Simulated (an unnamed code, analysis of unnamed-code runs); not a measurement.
**V_H in AlH3 (R-3c): charge-transition levels and formation energies**

Wanted: the transition levels of a vacancy in AlH3 (R-3c), from a cell of 64 host atoms with 1 H taken out.

Method: place-levels on r2SCAN runs: charge-transition levels and formation energies with image-charge correction and potential alignment at the atomic sites, in the unnamed code.

## 1. Starting point

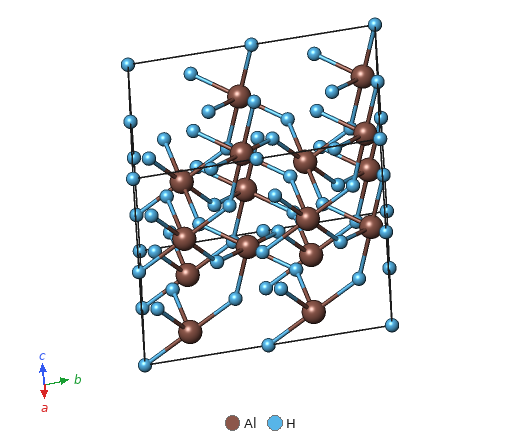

The cell as given, slightly off an axis (aluminium brown, hydrogen blue). Bonds to atoms that aren't drawn are left out. Some periodic images of atoms are drawn too.

The cell holds 63 atoms: 16 Al and 47 H. Its edges and angles: a = 9.364 Å, b = 9.364 Å, c = 9.364 Å, α = 56.5°, β = 56.5°, γ = 56.5°. It derives from AlH3 (space group R-3c). Nearest the centre at fractional (0.375, 0.561, 0.689): Al57 at 1.71 Å, Al25 at 1.71 Å, H13 at 2.41 Å, H30 at 2.41 Å, H23 at 2.41 Å, H28 at 2.41 Å, H42 at 2.42 Å, H31 at 2.42 Å.

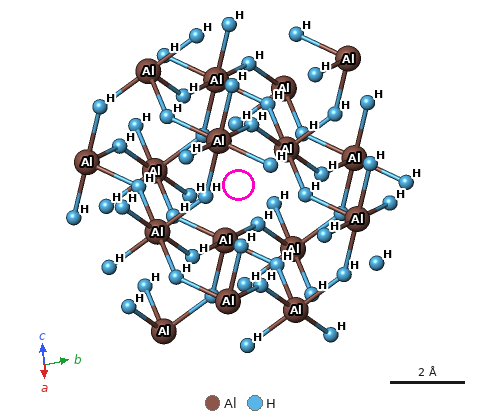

The atoms within 5 Å of the centre. A ring marks the centre wherever it is empty. Bonds to atoms that aren't drawn are left out.

Known beforehand: the electronic dielectric constant, (4.62, 4.62, 4.82), and the static one, (11.29, 11.29, 13.67), computed on the host (DFPT, PBEsol, on the r2SCAN cell), and a cell off the functional's own equilibrium shifts the ionic part.

The cell's shortest repeat is 8.9 Å.

## 2. The runs of each charge state

A transition level is the Fermi level at which two charge states cost the same, so each charge needs its own total energy, at its own relaxed structure.

Each atom starts 0.05 Å or so off its site in a random direction: a symmetric start keeps its symmetry, and would miss off-centre moves and Jahn–Teller distortions. Forces are taken at the zone centre alone. The cell holds 1 electron fewer than the neutral one, with a uniform background that keeps it neutral on the whole.

The sampling was tested on the host first: at the k-points planned (1x1x1 Gamma-centred) its energy lies 0.024 eV an atom from the dense-mesh value, so the final energies take a denser sampling.

One state's input; the others differ in charge, spin, start and seed, and in occupations where the table says so.

File qp1.relax_smeared/input.yaml:

```yaml
crystal:
  lattice:
    - [4.43282735, 2.5592941, 7.84086127]
    - [-4.43282735, 2.5592941, 7.84086127]
    - [0.0, -5.11858809, 7.8408613]
  atoms:
    - { symbol: Al, position: [0.25, 0.25, 0.25] }
    - { symbol: Al, position: [0.0, 0.0, 0.0] }
    - { symbol: H, position: [0.18866411, 0.375, 0.06133589] }
[... 5 atom lines left out ...]
    - { symbol: Al, position: [0.25, 0.25, 0.75] }
[... 3 atom lines left out ...]
    - { symbol: H, position: [0.43866411, 0.31133589, 0.625] }
    - { symbol: H, position: [0.125, 0.43866411, 0.81133589] }
[... 3 atom lines left out ...]
    - { symbol: Al, position: [0.0, 0.5, 0.0] }
[... 4 atom lines left out ...]
    - { symbol: H, position: [0.31133589, 0.625, 0.43866411] }
[... 1 atom line left out ...]
    - { symbol: Al, position: [0.25, 0.75, 0.75] }
[... 1 atom line left out ...]
    - { symbol: H, position: [0.18866411, 0.875, 0.56133589] }
    - { symbol: H, position: [0.43866411, 0.81133589, 0.625] }
    - { symbol: H, position: [0.125, 0.93866411, 0.81133589] }
    - { symbol: H, position: [0.31133589, 0.625, 0.93866411] }
    - { symbol: H, position: [0.06133589, 0.68866411, 0.875] }
[... 5 atom lines left out ...]
    - { symbol: H, position: [0.625, 0.43866411, 0.31133589] }
[... 2 atom lines left out ...]
    - { symbol: Al, position: [0.75, 0.25, 0.75] }
[... 1 atom line left out ...]
    - { symbol: H, position: [0.68866411, 0.375, 0.56133589] }
[... 2 atom lines left out ...]
    - { symbol: H, position: [0.625, 0.43866411, 0.81133589] }
[... 1 atom line left out ...]
    - { symbol: H, position: [0.56133589, 0.18866411, 0.875] }
[... 1 atom line left out ...]
    - { symbol: Al, position: [0.5, 0.5, 0.0] }
[... 5 atom lines left out ...]
    - { symbol: H, position: [0.56133589, 0.68866411, 0.375] }
[... 1 atom line left out ...]
    - { symbol: Al, position: [0.5, 0.5, 0.5] }
[... 5 atom lines left out ...]
    - { symbol: H, position: [0.56133589, 0.68866411, 0.875] }
  host:
    repeats: [2, 2, 2]
    atoms:
      - { symbol: Al, position: [0.5, 0.5, 0.5] }
      - { symbol: Al, position: [0.0, 0.0, 0.0] }
      # ... 6 more atoms of the perfect host
total_charge: 1
basis:
  ecutwfc: 500
  xc_grid: 2
hamiltonian:
  xc: r2scan
kpoints:
  mp_grid: { grid: [1, 1, 1] }
scf:
  occupations: { method: fermi_dirac, width: 0.01 }
  max_iter: 60
output:
  forces: true
  charged_corrections:
    epsilon: [4.62, 4.62, 4.82]
    static_epsilon: [11.29, 11.29, 13.67]
    defect_position: [0.375, 0.561336, 0.688664]
relax:
  f_tol: 0.01
  max_steps: 80
  random_displacement: { amplitude: 0.05, seed: 8960 }
checkpoint:
  write: "../qp1.relax_smeared.run"
  compress: false
  write_wavefunctions: true
  write_every: 100000
```

Started as:

```
> dft run input.yaml --threads 4 --pin off --max-ram 7536MiB --backend cpu --events-out ev --progress --plain --runs-dir out
```

The relaxed structure is kept and the sampling changed to a 2×2×2 shifted mesh.

The run of this state that the levels use, under r2SCAN:

File qp1.point/input.yaml:

```yaml
crystal:
  checkpoint: "../qp1.relax_smeared.run"
  host: checkpoint
total_charge: 1
basis:
  ecutwfc: 500
  xc_grid: 2
hamiltonian:
  xc: r2scan
kpoints:
  mp_grid: { grid: [2, 2, 2], shift: [0.5, 0.5, 0.5] }
scf:
  occupations: { method: fermi_dirac, width: 0.01 }
  max_iter: 60
output:
  forces: true
  eigenvalues: true
  charged_corrections:
    epsilon: [4.62, 4.62, 4.82]
    static_epsilon: [11.29, 11.29, 13.67]
    defect_position: [0.375, 0.561336, 0.688664]
  eigenstates: { localisation: true }
  populations: true
  band_densities: [{ bands: [v1, v1] }, { bands: [c1, c1] }]
  write_density: true
  write_potential: true
  volumetric_format: npy
checkpoint:
  read: "../qp1.relax_smeared.run"
  write: "../qp1.point.run"
  compress: false
  write_wavefunctions: false
  write_every: 100000
```

Relaxations under r2SCAN at the zone centre alone; times on 4 threads of Arm Neoverse V2, shared host:

```csv
charge,moment (μB),occupations,outcome,steps,largest displacement against the far atoms (Å),time
0,1,fermi-dirac,converged,5,0.08,46 s
+1,0,fermi-dirac,converged,6,0.33,20 s
```

Single points under r2SCAN at a 2×2×2 shifted mesh; times on 4 threads of Arm Neoverse V2, shared host:

```csv
charge,moment (μB),occupations,outcome,time
0,1,fermi-dirac,converged,64 s
+1,0,fermi-dirac,converged,20 s
```

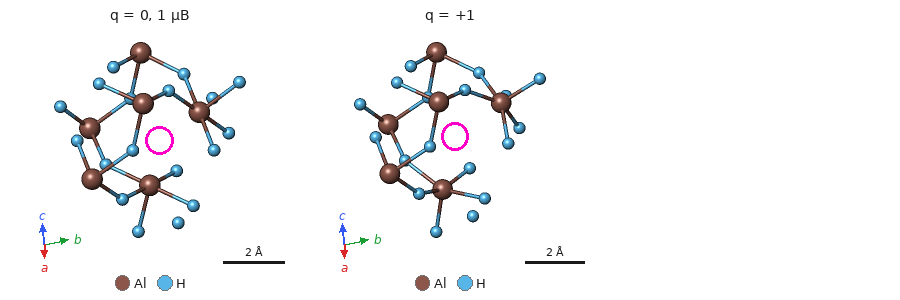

The structures near the centre after relaxation with r2SCAN, by charge. A ring marks the centre wherever it is empty. Bonds to atoms that aren't drawn are left out.

Distances (Å) from the ideal centre to the nearest atoms after relaxation with r2SCAN:

```csv
charge,moment (μB),1.,2.,3.,4.,5.,6.
0,1,Al 1.66,Al 1.66,H 2.35,H 2.35,H 2.38,H 2.39
+1,0,Al 2.03,Al 2.03,H 2.30,H 2.31,H 2.34,H 2.34
```

## 3. place-levels, r2SCAN

A charged cell interacts with its images and the background, and its potential has another zero than the host's. place-levels removes the first by a point-charge model, screened by the static dielectric constant since the ions have relaxed around the charge, and the second by comparing potentials at atoms far from the defect.

The host is a run of the defect-free crystal in the same cutoffs, grids and k-points, so that basis and sampling errors cancel in part in the differences. The host is run in a cell of 8 atoms on a matching mesh. Its band edges are searched through the zone by a band path, so the gap is smaller than, or equal to, that on the mesh. Chemical potentials are energies per atom of H (H2 molecule), run with the same functional and cutoff.

File levels.point.yaml:

```yaml
host:
  run: host.point.run
states: [q0_M1.point.run, qp1.point.run]
geometry_from:
  q0_M1.point.run: q0_M1.relax_smeared.run
  qp1.point.run: qp1.relax_smeared.run
  host.point.run: host.relax.run
chemical_potentials:
  H:
    energy: -15.945667
    dataset: "<sha256 of the dataset>"
epsilon: [4.62, 4.62, 4.82]
static_epsilon: [11.29, 11.29, 13.67]
vertical:
  - { from: qp1.point.run, to: qp1.point_neutral.run }
```

Started as:

```
> dft place-levels levels.point.yaml -- --threads 4 --pin off --max-ram 7536MiB
```

Numbers of over 12 decimals in the logs are rounded to 6 here.

Output:

```text
[... repeated set-up lines and file paths are left out, and long positions are rounded to six places ...]
(+1/0) 2.803 eV above the valence edge, 0.236 eV under the conduction edge
formation energy of charge +1: -1.408 eV with the Fermi level at the valence edge
formation energy of charge 0: +1.395 eV with the Fermi level at the valence edge
vertical +1 to 0: no energy, since no alignment is typed
  the change from vertical[0].from (qp1.point.run) to vertical[0].to (qp1.point_neutral.run): by its potential at epsilon [4.62, 4.62, 4.82] it stands at 0.375 0.611 0.639, with an rms radius of about 2.3 Å (1.3 1.3 1.3 Å across the planes of the cell's [...]
  edges by r2scan, gap 3.039 eV; the host is sampled to repeats of 17.73 Å
  the defect's cells are sampled to repeats of 17.73 Å, like sampling
  charge +1: -9402.6190 eV with its correction of +0.157 eV, at epsilon [11.29, 11.29, 13.67], aligned at sites: -0.0562 eV, mean over 4 atomic sites at or beyond 4.43 Å from the defect at [0.3750, 0.5613, 0.6887], with +0.000000 for the charge's moments and [...]
  charge 0: +0.000 eV for its dipole among its images, +0.000 omitted
  of states[1] (qp1.point.run): it parts from the run at its places by a charge that spreads by about 1.3 Å along one vector (1.3 Å or more is wide), by its potential at epsilon [4.62, 4.62, 4.82], taken for that of held ions (one typed too small widens it), [...]
  of states[0] (q0_M1.point.run): its alignment with the host at atomic sites is doubtful: the cell is too small to show whether the defect's potential has decayed: take a larger one; stability_check_not_made
  of vertical[0].from (qp1.point.run): it parts from the run at its places by a charge that spreads by about 1.3 Å along one vector (1.3 Å or more is wide), by its potential at epsilon [4.62, 4.62, 4.82], taken for that of held ions (one typed too small [...]
  of vertical[0].to (qp1.point_neutral.run): its moments are held at its close (magnetization.spin_locking), by a field of 0.067 eV a Bohr magneton, and its energy and levels are of the state that this holds: a run that lets them go can end lower; [...]
```

Elapsed: 0.18 s, on 4 threads of Arm Neoverse V2, shared host.

Levels between the charges placed, in eV above the valence top:

```csv
,gap (eV),(+1/0)
r2SCAN,3.04,2.80
```

Corrections by state:

```csv
charge,moment (μB),image terms and alignment (eV),band filling (eV),ε used,"over the lowest of its charge, as the program ranks them, band filling apart (eV)"
+1,0.0,0.157,-,"principal values (11.29, 11.29, 13.67)",0.000
0,1.0,0.000,-,-,0.000
```

The charged structures listed were also run neutral, and place-levels reads from each pair, by the potential or the spins, how wide the charge is by which they differ; that can be the carrier of either run.

```csv
charge,rms radius (Å),spread where it is widest against the cell (Å),wide from (Å),reading
+1,2.3,1.34,1.26,wide
```

The neutral runs of these pairs need not share the spin of the lowest neutral state, and very wide values only mean spread over the cell.

From the program's caveats on the states, each cut to its opening words:

- charge +1: it parts from the run at its places by a charge that spreads by about 1.3 Å along one vector (1.3 Å or more is wide), by its potential at epsilon [4.62, 4.62, [...]
- charge +1, 0 (1 μB): its alignment with the host at atomic sites is doubtful: the cell is too small to show whether the defect's potential has decayed: take a larger one
- charge +1: its alignment with the host at atomic sites is doubtful: the bonds of the host's hydrogens, which are not read, differ in the charged cell from the host's by [...]
- charge 0 (1 μB): flagged: stability check not made

The host's formation energy from the elements is -0.067 eV per atom; it sets how far the chemical potentials can move.

Limit set by the element alone; other compounds of these elements are not counted. Chemical potentials from the elements' reference states: Al 0.00 eV, H -0.09 eV. Formation energies (Al-rich), with the Fermi level at the valence top and at the conduction bottom (gap 3.04 eV):

```csv
charge,at valence top (eV),at conduction bottom (eV),correction included (eV)
+1,-1.50,1.54,0.16
0,1.31,1.31,0.00
```

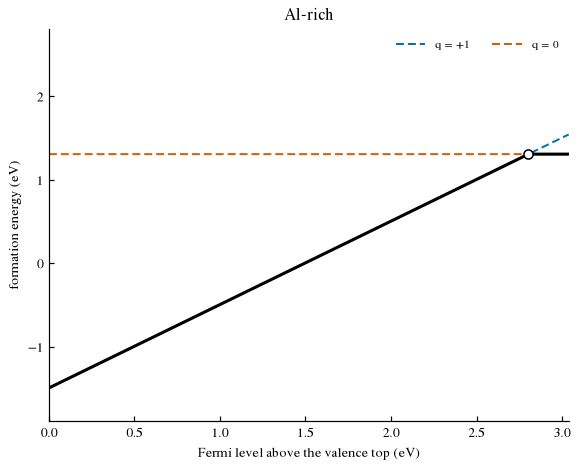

Formation energy against Fermi level; the thick line follows the lowest charge state and circles mark the transition levels.

Limit set by the element alone; other compounds of these elements are not counted. Chemical potentials from the elements' reference states: H 0.00 eV, Al -0.27 eV. Formation energies (H-rich), with the Fermi level at the valence top and at the conduction bottom (gap 3.04 eV):

```csv
charge,at valence top (eV),at conduction bottom (eV),correction included (eV)
+1,-1.41,1.63,0.16
0,1.40,1.40,0.00
```

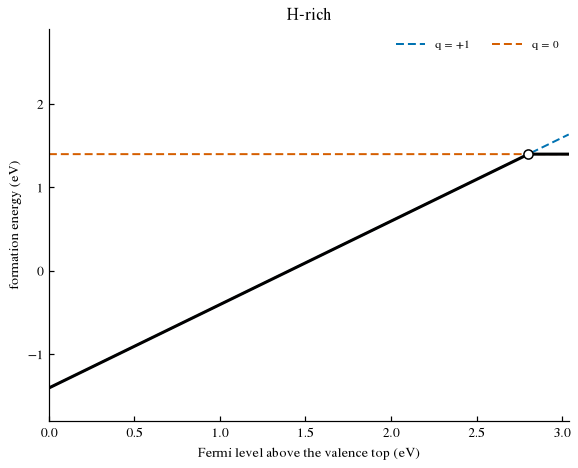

Formation energy against Fermi level; the thick line follows the lowest charge state and circles mark the transition levels.

The charge transition levels (eV, zero at the valence-band top of the host):

```csv
,conduction bottom,valence top
V_H,3.04,0.00
```

```csv
,level,energy (eV)
V_H,(+1/0),2.80
```

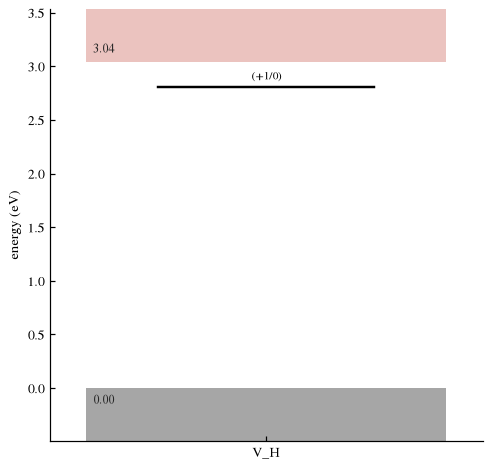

Charge transition levels. Shaded: valence and conduction bands.

## 4. The same at the relaxations' own k-points

The relaxations' own energies give the levels at their sampling, for comparison.

File levels.relax_mesh.yaml:

```yaml
host:
  run: host.relax.run
states: [q0_M1.relax_smeared.run, qp1.relax_smeared.run]
chemical_potentials:
  H:
    energy: -15.945667
    dataset: "<sha256 of the dataset>"
```

Started as:

```
> dft place-levels levels.relax_mesh.yaml -- --threads 4 --pin off --max-ram 7536MiB
```

Output:

```text
(+1/0) 2.868 eV above the valence edge, 0.152 eV under the conduction edge
formation energy of charge +1: -1.398 eV with the Fermi level at the valence edge
formation energy of charge 0: +1.470 eV with the Fermi level at the valence edge
  edges by r2scan, gap 3.020 eV; the host is sampled to repeats of 8.87 Å
[... the lines on each state left out ...]
```

Run time: 0.07 s. Hardware: 4 threads.

Levels between neighbouring charges, in eV above the valence top:

```csv
,gap (eV),(+1/0)
the zone centre alone,3.02,2.87
a 2×2×2 shifted mesh,3.04,2.80
```

Going from the zone centre alone to a 2×2×2 shifted mesh moves the levels that carry no band-filling term by up to 0.06 eV and formation energies against the elements by up to 0.08 eV.

## 5. What came out

```
gap of the host                                                          : 3.04 eV (r2SCAN)
level (plus 1/0)                                                         : 2.80 eV above the valence top
lowest of the charges placed, just above the valence top (0.02 eV)       : +1
lowest of the charges placed, just below the conduction bottom (0.02 eV) : 0
lowest formation energy at mid-gap of the charges run, Al-rich           : 0.02 eV
lowest formation energy at mid-gap of the charges run, H-rich            : 0.11 eV
```

**Reading.** Of the charges placed (0 and +1), the lowest changes at 2.80 eV (+1/0) above the valence top, in a gap of 3.04 eV. Charges above +1 and below 0 were not placed, so these runs say nothing of levels that involve them. States placed: +1 at 0 μB; 0 at 1 μB. Other spin states or structures, where not listed, weren't placed. Going from the zone centre alone to a 2×2×2 shifted mesh moves the levels that carry no band-filling term by up to 0.06 eV and formation energies against the elements by up to 0.08 eV. The program doubts the alignment of potentials for at least one state, a sign that the cell is small. What this leaves open: the images are only 8.9 Å apart; r2SCAN makes the gap too small and tends to spread out bound carriers.

[Logs are printed without paths, hosts, clocks, repeated set-up lines and the standing remarks that a program may print on its own settings, such as how far it seeks lower states.]

[Hosts, paths, dates, database ids (printed as entryN), source tags and the programs' standing remarks are cut or masked in the printed files.]

[Where a table of states has a column of steps, it counts the stored structures, which are thinned; the runs took as many ionic steps or more.]

[A defect's name tells the site on which it was built; relaxed atoms can leave that site.]

[For some hosts the program warned that the k-mesh of the response run may be too coarse for force constants and the static dielectric constant; such warnings are not shown here.]
